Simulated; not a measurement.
# Fe$_{3}$Pt$_{3}$N: geometry relaxation (part 1 of 3)

Fe$_{3}$Pt$_{3}$N (slab, 7 atoms in the cell), computed with DFT PBEsol, scalar-relativistic, plane waves, PAW, spin-polarised.

The structure derives from an entry of the Crystallography Open Database. The input holds or restrains some coordinates. Forces given for the steps count only the free coordinates. It belongs to a series of runs on one base structure; here: N put at a bridge Pt-Pt site. Figures and captions count atoms from 1; the log counts them from 0 in places.

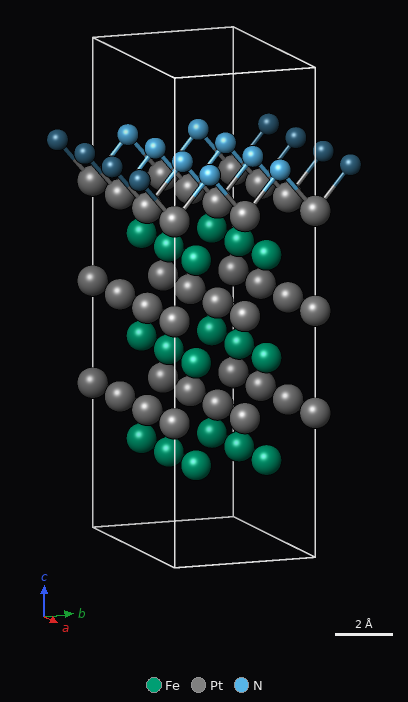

Fig. 1: The structure as given in the input (ball-and-stick view of the 3 × 2 repeat of the cell, with the vacuum cut short, seen slightly off an axis; neighbours outside the cell are drawn fainter). An atom can appear more than once, as a periodic image.

Input:
```yaml
crystal:
  lattice:
    - [2.6867994532, 0.0, 0.0]
    - [0.0, 2.6867994532, 0.0]
    - [0.0, 0.0, 28.2931877395]
  atoms:
    - { symbol: Fe, position: [0.5, 0.5, 0.3004256742], spin: 3.29 }
    - { symbol: Pt, position: [0.0, 0.0, 0.3661177257], spin: 0.4 }
    - { symbol: Fe, position: [0.5, 0.5, 0.4318097772], spin: 3.11 }
    - { symbol: Pt, position: [0.0, 0.0, 0.4970473943], spin: 0.39 }
    - { symbol: Fe, position: [0.5, 0.5, 0.5635012595], spin: 3.18 }
    - { symbol: Pt, position: [0.0, 0.0, 0.6252519551], spin: 0.37 }
    - { symbol: "N", position: [0.0, 0.5, 0.6810957863], spin: 3.0 }
basis:
  ecutwfc: 420
kpoints:
  mp_grid: { grid: [11, 11, 1] }
hamiltonian:
  xc: pbesol
scf:
  occupations: { method: gaussian, width: 0.1 }
output:
  forces: true
  eigenvalues: true
  populations: true
  write_density: true
  write_potential: true
  elf: true
  volumetric_format: npy
magnetization:
  spin_polarized: true
relax:
  adjacent_minimum: "off"
  f_tol: 0.03
  max_steps: 70
  constraints: [{ sites: [0, 1, 2] }]
efield:
  axis: 3
  dipole_correction: true
  ramp_width: 0.04
```

Run as:
```bash
dft run input.yaml --threads 2 --pin off --max-ram 5120MiB --backend cpu --events-out ev --progress --plain --runs-dir out
```

The program's output:
```
Engine: dft, x86_64-unknown-linux-gnu
Pseudopotentials: kind: paw
Pseudopotential: Fe, paw, valence charge 16, recommended cutoff 420 eV (normal), Fe.paw
Pseudopotential: Pt, paw, valence charge 18, recommended cutoff 420 eV (normal), Pt.paw
Pseudopotential: N, paw, valence charge 5, recommended cutoff 420 eV (normal), N.paw
Functional definition: PBEsol
  exchange = pbesol_x
  correlation = pbesol_c
Crystal: 7 atoms, lattice volume = 204.245 Å³
Basis set: ecut = 420 eV, 4043 PW (Γ), exchange–correlation on 36×36×384 points (8 copies of the dense FFT grid, shifted against one another)
Bands: 73, of which v1, the nominal top of the filled ones, is band 54 counted from 1 (53 counted from 0)
Symmetry: 4 space group operations
k-points: 36 of 121
Non-local potential: Fe, projectors of the file, l = 0: 3, l = 1: 2, l = 2: 3, l = 3: 1
Non-local potential: Pt, projectors of the file, l = 0: 3, l = 1: 2, l = 2: 2, l = 3: 1
Non-local potential: N, projectors of the file, l = 0: 2, l = 1: 2, l = 2: 1
PAW form: soft (Blöchl's): semilocal exchange-correlation on the pseudo side does not see the compensation charge
PAW frozen core: Fe, regenerated for the run's functional, and the local potential with it (the file was generated under x = pbe(κ = 0.804, μ = 0.2195149727645171), c = pbe(β = 0.06672455060314922))
PAW frozen core: Pt, regenerated for the run's functional, and the local potential with it (the file was generated under x = pbe(κ = 0.804, μ = 0.2195149727645171), c = pbe(β = 0.06672455060314922))
PAW frozen core: N, regenerated for the run's functional, and the local potential with it (the file was generated under x = pbe(κ = 0.804, μ = 0.2195149727645171), c = pbe(β = 0.06672455060314922))
PAW one-centre angular grid: Fe, 590 points (default); XC on 64 Gauss nodes
PAW one-centre angular grid: Pt, 590 points (default); XC on 64 Gauss nodes
PAW one-centre angular grid: N, 110 points (default); XC on 64 Gauss nodes
Initial density: superposition of atomic densities (neutral atoms: chi_scale 0, normalization atom)
Starting moments: Σ|m| = 13.74 μB on 7 of 7 sites
Initial wavefunctions: pseudopotential atomic-orbital guess
Functional: x = pbesol(κ = 0.804, μ = 0.12345679012345678), c = pbesol(β = 0.046)
SCF iter   1: F=—  HF=-50870.980968 eV  |F-HF|=—  |Δ(HF+E_count)|=         —  Δρ=4.19e-2 (↑3.53e-2 ↓4.19e-2)  dr2=1.27e1  dr2_m=1.14e0  M=11.402 μB ∫|m|=11.613 μB  β_m=1.00  ethr=3.10e-3  p=0.000 e·Å  D=4.06e-6 V/Å  ΔV_dip=-0.00 eV  dr2_dipole=9.11e-1  V_vac-E_F(+/−)=6.08/6.08 eV  ⟨swp⟩=9.1  Hψ=25091  notcnv=0  defer=120
Mixer restart at iter 1: flushing history
efield: sawtooth ramp at fractional position 0.9708 (placed from the atoms, in the widest stretch of the axis that holds none; the zero of the levels goes with the place), width 0.0400; the density the first Hamiltonian is built on has a dipole p = 0.000 e·Å; the dipole correction subtracts the counter field D = 4.06e-6 V/Å, which shifts the + side's vacuum level by -0.00 eV against the − side's; the planar-averaged density in the ramp window peaks in size at 1.1e-5 e/Å³
preconditioner: auto → LDOS  [metal: Δε(μ)=0.011 eV  Ē_g=9.039 eV  σ=0.100 eV  W_gap=0.06  n_scr=50 (ndim 8)  ℏωp=20.0 eV  f_vac=0.521  D(μ)=6.55/eV (n_scr^D=40)]
spin=Collinear: LDOS preconditioning applied to the charge; magnetization (m = ρ↑ − ρ↓) channel mixes plain (no charge-response kernel on spin).
SCF iter   2: F=—  HF=-50870.971579 eV  |F-HF|=—  |Δ(HF+E_count)|=   9.39e-3  Δρ=2.07e-2 (↑1.63e-2 ↓2.07e-2)  dr2=2.53e0  dr2_m=2.09e-1  M=10.716 μB ∫|m|=11.130 μB  β_m=0.41  ethr=3.10e-3  p=-0.014 e·Å  D=-1.20e-2 V/Å  ΔV_dip=0.34 eV  dr2_dipole=1.01e-2  V_vac-E_F(+/−)=6.07/5.73 eV  ⟨swp⟩=2.1  Hψ=8964  notcnv=0  defer=590
density mixer auto → msr1: a metal under ldos (density of states about μ 1.89 of a free-electron gas's, 50 screened modes)
SCF iter   3: F=—  HF=-50872.121486 eV  |F-HF|=—  |Δ(HF+E_count)|=    1.15e0  Δρ=1.15e-2 (↑1.15e-2 ↓7.92e-3)  dr2=2.94e-1  dr2_m=9.94e-2  M=10.233 μB ∫|m|=10.745 μB  β_m=0.54  ethr=2.36e-3  p=-0.054 e·Å  D=-4.80e-2 V/Å  ΔV_dip=1.36 eV  dr2_dipole=3.67e-4  V_vac-E_F(+/−)=6.58/5.22 eV  ⟨swp⟩=2.8  Hψ=8535  notcnv=0  defer=585
SCF iter   4: F=—  HF=-50873.184489 eV  |F-HF|=—  |Δ(HF+E_count)|=         —  Δρ=1.70e-2 (↑1.70e-2 ↓1.52e-2)  dr2=3.12e-1  dr2_m=4.65e-1  M=9.517 μB ∫|m|=10.149 μB  β_m=1.00  ethr=2.75e-4  p=-0.081 e·Å  D=-7.20e-2 V/Å  ΔV_dip=2.04 eV  dr2_dipole=1.44e-1  V_vac-E_F(+/−)=6.95/4.91 eV  ⟨swp⟩=2.5  Hψ=8865  notcnv=0  defer=596  κ⁻¹=2.1e-2(r=2)
SCF iter   5: F=—  HF=-50872.855272 eV  |F-HF|=—  |Δ(HF+E_count)|=   3.29e-1  Δρ=5.78e-3 (↑4.20e-3 ↓5.78e-3)  dr2=2.33e-1  dr2_m=6.98e-3  M=9.489 μB ∫|m|=9.959 μB  β_m=0.54  ethr=4.67e-5  p=-0.102 e·Å  D=-9.02e-2 V/Å  ΔV_dip=2.55 eV  dr2_dipole=7.10e-2  V_vac-E_F(+/−)=7.28/4.73 eV  ⟨swp⟩=3.3  Hψ=12112  notcnv=0  defer=622
SCF iter   6: F=—  HF=-50872.809166 eV  |F-HF|=—  |Δ(HF+E_count)|=   4.61e-2  Δρ=2.43e-3 (↑2.24e-3 ↓2.43e-3)  dr2=4.42e-2  dr2_m=8.20e-3  M=9.480 μB ∫|m|=9.901 μB  β_m=0.63  ethr=4.67e-5  p=-0.106 e·Å  D=-9.40e-2 V/Å  ΔV_dip=2.66 eV  dr2_dipole=2.84e-2  V_vac-E_F(+/−)=7.34/4.68 eV  ⟨swp⟩=2.2  Hψ=10048  notcnv=0  defer=623
SCF iter   7: F=—  HF=-50872.809587 eV  |F-HF|=—  |Δ(HF+E_count)|=   4.20e-4  Δρ=1.71e-3 (↑1.16e-3 ↓1.71e-3)  dr2=8.40e-3  dr2_m=3.31e-3  M=9.447 μB ∫|m|=9.883 μB  β_m=0.79  ethr=4.13e-5  p=-0.110 e·Å  D=-9.76e-2 V/Å  ΔV_dip=2.76 eV  dr2_dipole=4.28e-3  V_vac-E_F(+/−)=7.41/4.65 eV  ⟨swp⟩=1.8  Hψ=6809  notcnv=0  defer=623
SCF iter   8: F=—  HF=-50872.812204 eV  |F-HF|=—  |Δ(HF+E_count)|=   2.62e-3  Δρ=6.71e-4 (↑5.93e-4 ↓6.71e-4)  dr2=3.52e-3  dr2_m=4.43e-4  M=9.399 μB ∫|m|=9.873 μB  β_m=0.73  ethr=7.85e-6  p=-0.116 e·Å  D=-1.03e-1 V/Å  ΔV_dip=2.91 eV  dr2_dipole=7.73e-4  V_vac-E_F(+/−)=7.50/4.60 eV  ⟨swp⟩=2.6  Hψ=8753  notcnv=0  defer=647
SCF iter   9: F=—  HF=-50872.812096 eV  |F-HF|=—  |Δ(HF+E_count)|=   1.08e-4  Δρ=5.60e-4 (↑5.60e-4 ↓3.11e-4)  dr2=2.28e-3  dr2_m=2.05e-4  M=9.394 μB ∫|m|=9.880 μB  β_m=0.62  ethr=3.29e-6  p=-0.116 e·Å  D=-1.03e-1 V/Å  ΔV_dip=2.90 eV  dr2_dipole=8.93e-4  V_vac-E_F(+/−)=7.50/4.60 eV  ⟨swp⟩=2.7  Hψ=8960  notcnv=0  defer=647
SCF iter  10: F=—  HF=-50872.811847 eV  |F-HF|=—  |Δ(HF+E_count)|=   2.49e-4  Δρ=2.20e-4 (↑2.20e-4 ↓2.14e-4)  dr2=3.89e-4  dr2_m=5.97e-5  M=9.395 μB ∫|m|=9.884 μB  β_m=0.65  ethr=2.13e-6  p=-0.115 e·Å  D=-1.02e-1 V/Å  ΔV_dip=2.89 eV  dr2_dipole=1.85e-4  V_vac-E_F(+/−)=7.48/4.60 eV  ⟨swp⟩=2.0  Hψ=6977  notcnv=0  defer=647
SCF iter  11: F=—  HF=-50872.811827 eV  |F-HF|=—  |Δ(HF+E_count)|=   2.01e-5  Δρ=8.48e-5 (↑6.88e-5 ↓8.48e-5)  dr2=2.06e-5  dr2_m=8.20e-6  M=9.398 μB ∫|m|=9.886 μB  β_m=0.68  ethr=3.63e-7  p=-0.115 e·Å  D=-1.01e-1 V/Å  ΔV_dip=2.87 eV  dr2_dipole=4.29e-7  V_vac-E_F(+/−)=7.47/4.60 eV  ⟨swp⟩=2.1  Hψ=6959  notcnv=0  defer=647
SCF iter  12: F=-50872.811820 eV  HF=-50872.811830 eV  |F-HF|=9.87e-6  |Δ(HF+E_count)|=   2.73e-6  Δρ=3.26e-5 (↑2.47e-5 ↓3.26e-5)  dr2=7.73e-6  dr2_m=1.04e-6  M=9.398 μB ∫|m|=9.886 μB  ethr=1.93e-8  p=-0.114 e·Å  D=-1.01e-1 V/Å  ΔV_dip=2.87 eV  dr2_dipole=3.48e-6  V_vac-E_F(+/−)=7.47/4.60 eV  ⟨swp⟩=23.5  Hψ=58397  notcnv=0
SCF 1 converged in 12 iterations: F = -50872.811820 eV  dr2 = 7.73e-6
  greatest PAW one-centre occupation: 1.003 electrons in one spin orbital (limit 2), on the Fe atom at site 0 (counted from 0), in its partial waves of l = 1
relax step   1: F+E_penalty+E_count = -50872.81181983 eV  Δ(F+E_penalty+E_count) = +0.000e0 eV  max|allowed force component| = 3.704e0 eV/Å  Δτ_max = 0.0000 Å  (12 SCF iters, dr2 threshold 2.25e-5 eV, accepted)
Initial density: handed on by an earlier stage of this run
Starting moments: Σ|m| = 13.74 μB on 7 of 7 sites; this step starts from the density that it was given
Initial wavefunctions: those handed on with the density
iter 1 solved again at ethr=3.70e-4 eV; its pass at ethr=3.10e-3 eV (dr2=3.96e-1 eV) is discarded
SCF iter   1: F=—  HF=-50873.149405 eV  |F-HF|=—  |Δ(HF+E_count)|=         —  Δρ=5.98e-3 (↑5.98e-3 ↓5.25e-3)  dr2=3.50e-1  dr2_m=1.24e-2  M=9.287 μB ∫|m|=9.899 μB  β_m=1.00  ethr=3.70e-4  p=-0.114 e·Å  D=-1.01e-1 V/Å  ΔV_dip=2.87 eV  dr2_dipole=1.55e-1  V_vac-E_F(+/−)=7.42/4.55 eV  ⟨swp⟩=1.9  Hψ=19091  notcnv=0  defer=611
efield: sawtooth ramp at fractional position 0.9708 (handed on by an earlier solve), width 0.0400; the density the first Hamiltonian is built on has a dipole p = -0.114 e·Å; the dipole correction subtracts the counter field D = -1.01e-1 V/Å, which shifts the + side's vacuum level by +2.87 eV against the − side's; the planar-averaged density in the ramp window peaks in size at 8.2e-6 e/Å³
preconditioner: auto → LDOS  [metal: Δε(μ)=0.006 eV  Ē_g=8.892 eV  σ=0.100 eV  W_gap=0.03  n_scr=50 (ndim 8)  ℏωp=20.0 eV  f_vac=0.524  D(μ)=4.95/eV (n_scr^D=18)]
spin=Collinear: LDOS preconditioning applied to the charge; magnetization (m = ρ↑ − ρ↓) channel mixes plain (no charge-response kernel on spin).
SCF iter   2: F=—  HF=-50873.164466 eV  |F-HF|=—  |Δ(HF+E_count)|=   1.51e-2  Δρ=3.79e-3 (↑3.79e-3 ↓3.38e-3)  dr2=1.70e-1  dr2_m=2.04e-3  M=9.253 μB ∫|m|=9.946 μB  β_m=0.45  ethr=3.27e-4  p=-0.114 e·Å  D=-1.01e-1 V/Å  ΔV_dip=2.85 eV  dr2_dipole=7.97e-2  V_vac-E_F(+/−)=7.41/4.56 eV  ⟨swp⟩=1.8  Hψ=6211  notcnv=0  defer=649
density mixer auto → msr1: a metal under ldos (density of states about μ 1.94 of a free-electron gas's, 50 screened modes)
SCF iter   3: F=—  HF=-50873.166867 eV  |F-HF|=—  |Δ(HF+E_count)|=   2.40e-3  Δρ=1.98e-3 (↑1.79e-3 ↓1.98e-3)  dr2=5.54e-3  dr2_m=5.28e-3  M=9.256 μB ∫|m|=9.998 μB  β_m=0.66  ethr=1.59e-4  p=-0.114 e·Å  D=-1.01e-1 V/Å  ΔV_dip=2.86 eV  dr2_dipole=1.59e-3  V_vac-E_F(+/−)=7.44/4.57 eV  ⟨swp⟩=2.0  Hψ=7435  notcnv=0  defer=650
SCF iter   4: F=—  HF=-50873.171434 eV  |F-HF|=—  |Δ(HF+E_count)|=   4.57e-3  Δρ=8.13e-4 (↑8.13e-4 ↓7.30e-4)  dr2=1.81e-3  dr2_m=5.00e-4  M=9.309 μB ∫|m|=9.968 μB  β_m=0.62  ethr=5.18e-6  p=-0.115 e·Å  D=-1.02e-1 V/Å  ΔV_dip=2.89 eV  dr2_dipole=3.20e-6  V_vac-E_F(+/−)=7.46/4.58 eV  ⟨swp⟩=2.8  Hψ=9880  notcnv=0  defer=650
SCF iter   5: F=—  HF=-50873.171378 eV  |F-HF|=—  |Δ(HF+E_count)|=   5.67e-5  Δρ=4.63e-4 (↑4.34e-4 ↓4.63e-4)  dr2=7.81e-4  dr2_m=2.17e-4  M=9.319 μB ∫|m|=9.961 μB  β_m=0.60  ethr=1.69e-6  p=-0.116 e·Å  D=-1.03e-1 V/Å  ΔV_dip=2.90 eV  dr2_dipole=5.85e-5  V_vac-E_F(+/−)=7.48/4.58 eV  ⟨swp⟩=2.7  Hψ=9777  notcnv=0  defer=651
SCF iter   6: F=—  HF=-50873.171243 eV  |F-HF|=—  |Δ(HF+E_count)|=   1.35e-4  Δρ=2.41e-4 (↑1.79e-4 ↓2.41e-4)  dr2=8.50e-5  dr2_m=7.10e-5  M=9.321 μB ∫|m|=9.958 μB  β_m=0.65  ethr=7.30e-7  p=-0.117 e·Å  D=-1.03e-1 V/Å  ΔV_dip=2.92 eV  dr2_dipole=3.04e-8  V_vac-E_F(+/−)=7.50/4.58 eV  ⟨swp⟩=2.2  Hψ=7760  notcnv=0  defer=644
SCF iter   7: F=—  HF=-50873.171238 eV  |F-HF|=—  |Δ(HF+E_count)|=   4.50e-6  Δρ=1.05e-4 (↑6.65e-5 ↓1.05e-4)  dr2=1.17e-4  dr2_m=4.63e-6  M=9.321 μB ∫|m|=9.957 μB  β_m=0.62  ethr=7.95e-8  p=-0.117 e·Å  D=-1.03e-1 V/Å  ΔV_dip=2.92 eV  dr2_dipole=4.20e-5  V_vac-E_F(+/−)=7.50/4.58 eV  ⟨swp⟩=3.2  Hψ=10203  notcnv=0  defer=626
SCF iter   8: F=-50873.171226 eV  HF=-50873.171245 eV  |F-HF|=1.85e-5  |Δ(HF+E_count)|=   6.71e-6  Δρ=3.42e-5 (↑2.57e-5 ↓3.42e-5)  dr2=1.71e-5  dr2_m=1.00e-6  M=9.325 μB ∫|m|=9.955 μB  ethr=7.95e-8  p=-0.117 e·Å  D=-1.03e-1 V/Å  ΔV_dip=2.92 eV  dr2_dipole=2.61e-6  V_vac-E_F(+/−)=7.50/4.58 eV  ⟨swp⟩=22.8  Hψ=54108  notcnv=0
SCF 2 converged in 8 iterations: F = -50873.171226 eV  dr2 = 1.71e-5
[... from here on the iterations of each SCF are left out, up to the last one ...]
```

The PBEsol relaxation behind this (7 atoms in its input) took 4.8 min (wall time) on 2 threads of Intel Xeon Platinum 8375C (Ice Lake), with a peak memory of 1.1 GiB. The host was shared, so the time is rough. The program was a development build.
